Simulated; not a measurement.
# SnH₂− (quartet): trial inputs and their diagnosis

2 inputs are run for SnH₂− (quartet) as typed; the log has to tell whether the result can be used and what must change.

The runs use an electronic-structure code, Gaussian basis; the settings change from run to run.

12 further runs of the same task are left out: 3 that didn't finish, 9 set aside as unsound or not needed.

**1. The geometry**

The geometry is a PBE0/def2-TZVPD stationary point (not a proven minimum) of the parent state, kept for this charge and spin. No spin-orbit coupling is included. Elements past krypton take def2 core potentials.

3 atoms, charge -1, spin multiplicity 4.

Atoms are counted from 1 here; the program's logs count them from 0.

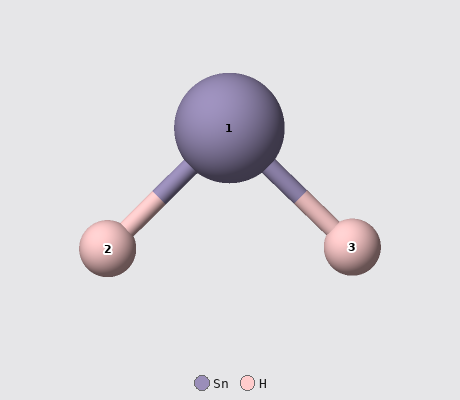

The structure; tin purple, hydrogen pink; atoms are numbered from 1 in the order of the file.

**2. Try 1**

in.yaml

```yaml
crystal:
  periodic: [false, false, false]
  atoms:
    - {symbol: Sn, position_ang: [0.000000, -0.021089, 0.000000]}
    - {symbol: H, position_ang: [0.000000, 1.241896, -1.288086]}
    - {symbol: H, position_ang: [0.000000, 1.241874, 1.288107]}
basis:
  gaussian: {orbitals: def2-mTZVP}
total_charge: -1
magnetization: {spin_polarized: false, initial_magnetization: 3}
correlation: {active_space: {window: {electrons: 3, orbitals: 1}}}
accuracy: high
```

The run is started by

```sh
$ dft run in.yaml --threads 1 --pin off --events-out ev --progress --plain --max-ram 2393MiB
```

Output:

```text
Functional definition: HF
  name "HF"
  cite "Fock, Z. Phys. 61, 126 (1930) doi:10.1007/BF01340294"
  parent pbe
  exchange = exact_x
  correlation = 0
880 factors; integrals over basis functions are off by at most 3.5e-9 eV
mean field evaluation 1: about -5831.2647 eV, gradient 1.4e1 eV
mean field evaluation 2: about -5831.5511 eV, gradient 1.4e1 eV
mean field evaluation 4: about -5833.0693 eV, gradient 1.4e0 eV
mean field evaluation 8: about -5833.1400 eV, gradient 1.8e-1 eV
mean field evaluation 16: about -5833.1415 eV, gradient 1.1e-8 eV
mean field evaluation 32: about -5832.0768 eV, gradient 1.4e0 eV
mean field -5833.14152442 eV, -214.3639971772 hartree, gradient 4.0e-8 eV, S^2 3.750000; 3 other end points of the search recorded, 0 dependent functions left out
reference -5833.14152442 eV, -214.3639971772 hartree; 14, 11 occupied and 28, 31 virtual orbitals, 880 factors
Error: 3 electrons in 1 orbitals form no window around the highest filled level of the reference
```

Run time: 1.1 s. Hardware: 1 thread of Arm Neoverse V1, shared host.

**Diagnosis.** The run stopped with an error. The active window can't be built from these electrons and orbitals. Cure: choose counts that fit the spin, the electrons and the basis.

**3. Try 2**

in.yaml

```yaml
crystal:
  periodic: [false, false, false]
  atoms:
    - {symbol: Sn, position_ang: [0.000000, -0.021089, 0.000000]}
    - {symbol: H, position_ang: [0.000000, 1.241896, -1.288086]}
    - {symbol: H, position_ang: [0.000000, 1.241874, 1.288107]}
basis:
  gaussian: {orbitals: def2-TZVPP}
total_charge: -1
magnetization: {spin_polarized: false, initial_magnetization: 3}
correlation: {method: ccsdtq, electrons: all}
accuracy: high
scf: {lower_state_search: light}
```

Same command.

Output:

```text
Functional definition: HF
  name "HF"
  cite "Fock, Z. Phys. 61, 126 (1930) doi:10.1007/BF01340294"
  parent pbe
  exchange = exact_x
  correlation = 0
1390 factors; integrals over basis functions are off by at most 2.7e-9 eV
mean field evaluation 1: about -5831.6742 eV, gradient 1.5e1 eV
mean field evaluation 2: about -5831.7403 eV, gradient 1.5e1 eV
mean field evaluation 4: about -5833.2595 eV, gradient 1.6e0 eV
mean field evaluation 8: about -5833.3246 eV, gradient 1.5e-1 eV
mean field evaluation 16: about -5833.3248 eV, gradient 1.0e-7 eV
mean field evaluation 32: about -5832.3196 eV, gradient 4.7e-4 eV
mean field evaluation 64: about -5832.3196 eV, gradient 2.1e-2 eV
mean field evaluation 96: about -5831.3244 eV, gradient 3.5e0 eV
mean field evaluation 128: about -5830.4116 eV, gradient 1.4e-1 eV
mean field evaluation 160: about -5832.3195 eV, gradient 3.4e-2 eV
mean field evaluation 192: about -5830.6424 eV, gradient 4.1e-3 eV
mean field evaluation 224: about -5830.9498 eV, gradient 4.3e0 eV
mean field evaluation 256: about -5833.3248 eV, gradient 1.3e-3 eV
mean field evaluation 288: about -5830.7043 eV, gradient 2.1e-3 eV
mean field evaluation 320: about -5832.3196 eV, gradient 7.8e-8 eV
mean field -5833.32480693 eV, -214.3707326849 hartree, gradient 2.2e-8 eV, S^2 3.750000; 10 other end points of the search recorded, 0 dependent functions left out
mean field evaluation 352: about -5832.4491 eV, gradient 1.1e-2 eV
determinant -5833.32480693 eV, -214.3707326849 hartree, with singles and doubles -5843.72807214 eV, -214.7530456300 hartree
determinant -5832.31959338 eV, -214.3337917684 hartree, with singles and doubles -5842.83899515 eV, -214.7203726533 hartree
determinant -5830.70430037 eV, -214.2744308453 hartree, with singles and doubles -5841.92789112 eV, -214.6868901976 hartree
determinant -5830.64235069 eV, -214.2721542366 hartree, with singles and doubles -5840.87971053 eV, -214.6483702716 hartree
determinant -5830.41093153 eV, -214.2636497392 hartree, with singles and doubles -5840.95449466 eV, -214.6511185378 hartree
determinant -5830.02159968 eV, -214.2493420576 hartree, with singles and doubles -5840.93860613 eV, -214.6505346450 hartree
reference -5833.32480693 eV, -214.3707326849 hartree; 14, 11 occupied and 64, 67 virtual orbitals, 1390 factors
Error: with its amplitudes the run needs 940.80 GiB of memory by its plan, which may be too low or too high, and 2.33 GiB are given
refused for memory
```

Run time: 31 s. Hardware: 1 thread of Arm Neoverse V1, shared host; peak memory 0.37 GiB.

Diagnosis: The run was refused for memory. The method is too large for the memory allowed. Fix: freeze cores, shrink the basis or take a lower level.

**4. How the runs ended**

```csv
try,level,ended,cause,time
1,"CASSCF(3,1)/def2-mTZVP",stopped by an error,the active window can't be built from these electrons and orbitals,1.1 s
2,CCSDTQ on ROHF/def2-TZVPP,out of memory,the method is too large for the memory allowed,31 s
```

1 stopped by an error, 1 out of memory.
